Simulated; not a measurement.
# Single-point calculation of LaNiGe₂ (part 1 of 3)

- system: LaNiGe₂ (Cmcm, 8 atoms in the cell)
- method: DFT r2SCAN, scalar-relativistic, plane waves, PAW, spin-polarised

The structure derives from a Materials Project entry. Figures and captions count atoms from 1; the log counts them from 0 in places.

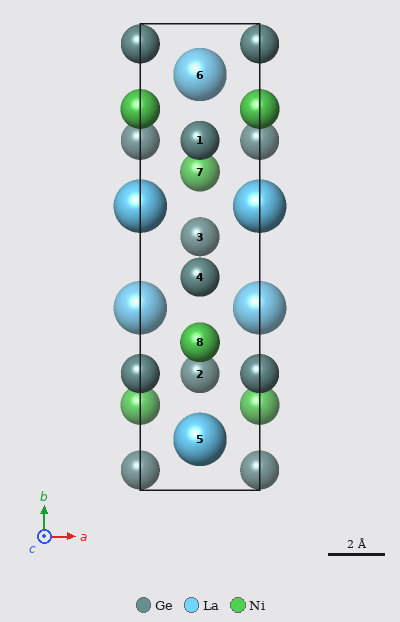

**Figure 1.** The input geometry (spheres-only view of the cell 2 times as large as that of the calculation, set on its symmetry axes, along the c axis; atoms are numbered from 1 in the order of the input). An atom can appear more than once, as a periodic image.

The input
```yaml
crystal:
  lattice:
    - [2.16795658, -8.4729409, 0.0]
    - [2.16795658, 8.4729409, 0.0]
    - [0.0, 0.0, 4.24531469]
  atoms:
    - { symbol: Ge, position: [0.74999046, 0.25000954, 0.75] }
    - { symbol: Ge, position: [0.25000954, 0.74999046, 0.25] }
    - { symbol: Ge, position: [0.9566366, 0.0433634, 0.25] }
    - { symbol: Ge, position: [0.0433634, 0.9566366, 0.75] }
    - { symbol: La, position: [0.39103819, 0.60896181, 0.75] }
    - { symbol: La, position: [0.60896181, 0.39103819, 0.25] }
    - { symbol: Ni, position: [0.81717368, 0.18282632, 0.25], spin: 0.8 }
    - { symbol: Ni, position: [0.18282632, 0.81717368, 0.75], spin: 0.8 }
basis:
  ecutwfc: 500
kpoints:
  mp_grid: { grid: [4, 4, 4] }
hamiltonian:
  xc: r2scan
scf:
  occupations: { method: gaussian, width: 0.1 }
  lower_state_search: "off"
output:
  forces: true
  stress: true
  eigenvalues: true
  populations: true
magnetization:
  spin_polarized: true
```

Run as:
```bash
dft run input.yaml --threads 8 --pin off --max-ram 14336MiB --backend cpu --events-out ev --progress --plain --runs-dir out
```

Output
```
basis.fft_grid_basis auto: the FFT boxes are laid along the combinations [[1, 1, 0], [0, 1, 0], [0, 0, 1]] of the cell's own vectors, 4.336, 8.746 and 4.245 Å long. The dense box has 32×64×32 points. Along the cell's own vectors, as sized, it would have 64×64×32, 2.00 times as many. Of the 8 symmetry operations that the crystal satisfies within crystal.symmetry.tolerance (time reversal apart; of a slab, those that keep its plane) the dense box along the cell's own vectors carries 8, and the one as laid loses 4 of those. basis.fft_grid_basis: typed keeps the cell's own vectors: state it where this run's energies or levels are differenced outside the engine with another run's, or held beside a run that keeps those vectors.
La: projections on atomic orbitals take those of the free atom [Kr 4d10] 4f0 5s2 5p6 5d1 6s2, of charge +0.00 (hamiltonian.pseudopotentials.projection_atoms); the dataset's partial waves leave at most 1.9e-5 of an orbital's norm unspanned inside its sphere
Engine: dft, aarch64-unknown-linux-gnu
Pseudopotentials: kind: paw
Pseudopotential: Ge, paw, valence charge 14, recommended cutoff 500 eV (meta_gga), Ge.paw
Pseudopotential: La, paw, valence charge 11, recommended cutoff 500 eV (meta_gga), La.paw
Pseudopotential: Ni, paw, valence charge 18, recommended cutoff 500 eV (meta_gga), Ni.paw
Functional definition: r2SCAN
  parameter k0 = 0.174
  parameter k1 = 0.065
  parameter a1 = 4.9479
  exchange = r2scan_x(k0 = k0, k1 = k1, a1 = a1)
  correlation = r2scan_c
Crystal: 8 atoms, lattice volume = 155.964 Å³
Basis set: ecut = 500 eV, 3943 PW (Γ), FFT grids on a1+a2, a2, a3, exchange–correlation on 128×256×128 points (64 copies of the dense FFT grid, shifted against one another)
Bands: 70, of which v1, the nominal top of the filled ones, is band 57 counted from 1 (56 counted from 0)
Symmetry: 8 space group operations
Space group: Cmcm (ITA 63), of the structure as read, at distance tolerance 5.4e-5 Å
Magnetic group: BNS 63.457 (UNI 555), of the structure as read, at distance tolerance 5.4e-5 Å
k-points: 21 of 64
Non-local potential: Ge, projectors of the file, l = 0: 2, l = 1: 2, l = 2: 3, l = 3: 1
Non-local potential: La, projectors of the file, l = 0: 3, l = 1: 2, l = 2: 2, l = 3: 3
Non-local potential: Ni, projectors of the file, l = 0: 3, l = 1: 2, l = 2: 3, l = 3: 1
PAW form: soft (Blöchl's): semilocal exchange-correlation on the pseudo side does not see the compensation charge
PAW frozen core: Ge, regenerated for the run's functional (the file was generated under x = pbe(κ = 0.804, μ = 0.2195149727645171), c = pbe(β = 0.06672455060314922))
PAW frozen core: La, regenerated for the run's functional (the file was generated under x = pbe(κ = 0.804, μ = 0.2195149727645171), c = pbe(β = 0.06672455060314922))
PAW frozen core: Ni, regenerated for the run's functional (the file was generated under x = pbe(κ = 0.804, μ = 0.2195149727645171), c = pbe(β = 0.06672455060314922))
PAW one-centre angular grid: Ge, 590 points (default); XC on 160 Gauss nodes
PAW one-centre angular grid: La, 974 points (default); XC on 160 Gauss nodes
PAW one-centre angular grid: Ni, 590 points (default); XC on 160 Gauss nodes
Initial density: superposition of atomic densities (chi_scale 0.1, normalization cell, long waves kept (reshape's long-wave potential 0.15 eV rms))
Starting moments: Σ|m| = 1.6 μB on 2 of 8 sites
Initial wavefunctions: pseudopotential atomic-orbital guess
Functional: x = r2scan, c = r2scan; τ floored in thin density (d = 2e-4 eV/Å³)
```

The r2SCAN single point behind this (8 atoms in its input) took 25 s of wall time on 8 threads of Arm Neoverse V1, with a peak memory of 1.5 GiB. The host was shared, so the time is rough. The program was a development build.
